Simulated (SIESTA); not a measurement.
**HfMo: 7 runs along one coordinate**

System: HfMo (Cmmm, 2 atoms in the cell).
Method: Kohn-Sham DFT of a periodic cell, PBE, PseudoDojo 0.4 standard, converted to PSML, no spin polarisation (SIESTA 5.4.2).

The 7 runs differ only in the geometry, by an even scaling of the cell at fixed fractional positions. The structure derives from a Materials Project entry.

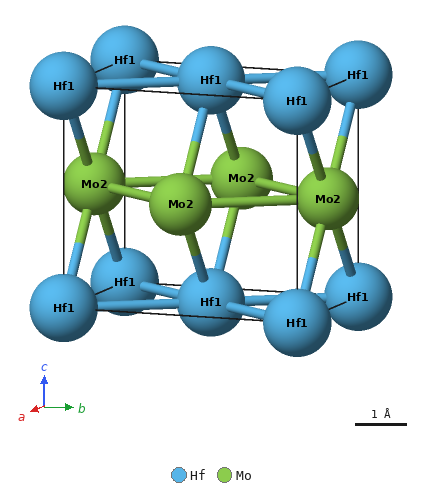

Figure 1. The structure of run 4 (ball-and-stick view of the cell 2 times as large as that of the calculation, set on its symmetry axes, seen slightly off an axis; atoms are numbered from 1 in the order of the input).

**Input file of run 4**
```
SystemName                      HfMo
SystemLabel                     HfMo
NumberOfSpecies                 2
NumberOfAtoms                   2
%block ChemicalSpeciesLabel
  1  72 Hf
  2  42 Mo
%endblock ChemicalSpeciesLabel

UseStructFile                   true

%block kgrid.MonkhorstPack
   10   0   0  0.0
    0  10   0  0.0
    0   0   6  0.0
%endblock kgrid.MonkhorstPack
XC.Functional                   GGA
XC.Authors                      PBE
PAO.BasisSize                   DZP
PAO.EnergyShift                 0.002 Ry
Mesh.Cutoff                     800 Ry
OccupationFunction              FD
ElectronicTemperature           0.05 eV
MaxSCFIterations                120
SCF.MustConverge                false
SCF.Mixer.Method                Pulay
SCF.Mixer.Weight                0.25
SCF.Mixer.History               8
SCF.DM.Tolerance                5.0e-05
SCF.H.Tolerance                 1.0e-03 eV
WriteForces                     true
Charge.Mulliken                 end
```

**File HfMo.STRUCT_IN of run 4**
```
   1.6712035000    -2.4724670000     0.0000000000
   1.6712035000     2.4724670000     0.0000000000
   0.0000000000     0.0000000000     4.4470110000
2
1  72    0.0000000000     0.0000000000     0.0000000000
2  42    0.5000000000     0.5000000000     0.5000000000
```

Command:
```bash
siesta HfMo.fdf > HfMo.out 2>&1
```

Run 3 differs from it as follows:
```diff
-   1.6712035000    -2.4724670000     0.0000000000
-   1.6712035000     2.4724670000     0.0000000000
-   0.0000000000     0.0000000000     4.4470110000
+   1.6599870312    -2.4558727618     0.0000000000
+   1.6599870312     2.4558727618     0.0000000000
+   0.0000000000     0.0000000000     4.4171643893
```

**Results, with one run withheld**

| run | volume per atom (Å³) | free energy per atom, from the lowest run given (meV) | pressure (GPa) |
| --- | --- | --- | --- |
| 1 | 17.273 | 44.68 | 12.65 |
| 2 | 17.640 | 20.72 | 8.33 |
| 3 | 18.008 | ? | ? |
| 4 | 18.375 | 0.00 | 1.02 |
| 5 | 18.743 | 1.41 | −2.20 |
| 6 | 19.110 | 9.90 | −5.14 |
| 7 | 19.478 | 24.74 | −7.74 |

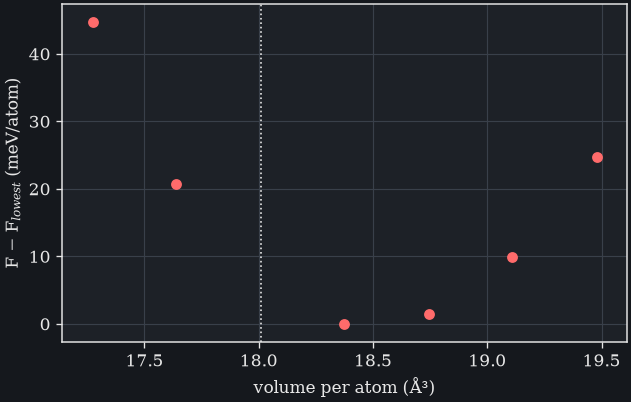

Figure 2. Free energy per atom of the runs given; the dotted line marks run 3.

What should run 3 give?

A cubic polynomial in V^(−2/3) (the Birch–Murnaghan form), fitted to the 6 runs given, misses them by at most 0.06 meV per atom. With x = V^(−2/3) − 0.14343 Å⁻², it reads F = −0.23059 + 786.47 x + 1.036e+06 x² − 5.3581e+05 x³ (meV per atom). At run 3 it gives 6.11 meV per atom, and the run itself gives 6.18. The slope of the fit gives a pressure −dF/dV of 4.47 GPa there, and the run prints 4.45 GPa. The fit has its minimum at 18.483 Å³ per atom, where V d²F/dV² gives 163 GPa. Cell shape and fractional positions are held, so this is the stiffness under even scaling; the relaxed bulk modulus wasn't computed.

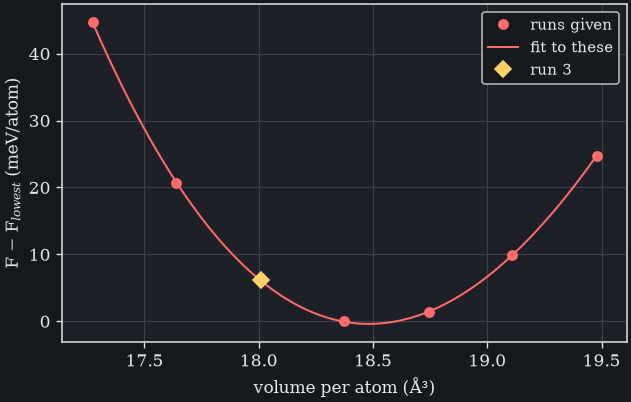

Figure 3. The fit and the withheld run.

**Some lines of the output (run 3)**
```
[...]
outcell: Cell volume (Ang**3)        :     36.0151
stepf: Fermi-Dirac step function
siesta: Etot    =     -3444.854674
siesta: FreeEng =     -3444.873757
        iscf     Eharris(eV)        E_KS(eV)     FreeEng(eV)     dDmax    Ef(eV) dHmax(eV)
siesta: E_KS(eV) =            -3446.7474
siesta: E_KS - E_eggbox =     -3446.7474
siesta: Etot    =     -3446.747442
siesta: FreeEng =     -3446.763932
siesta:         Fermi =      -5.951316
siesta: Cell volume =         36.015058 Ang**3
    Orbital volume contribution        =           3.654769 eV
```

Notes: Points of doubt noted for this run: mulliken charges of long orbitals. Spin–orbit coupling is left out, which matters for Hf. With a small basis of atomic orbitals these values can differ much from converged plane-wave results.

Timing: 7 timed runs behind this (PBE single point; inputs of 2 atoms) took 1.9 to 2.2 min of wall time each (median 2.1 min), on one thread of Arm Neoverse V1. The hosts were shared with other jobs, which can slow a run.
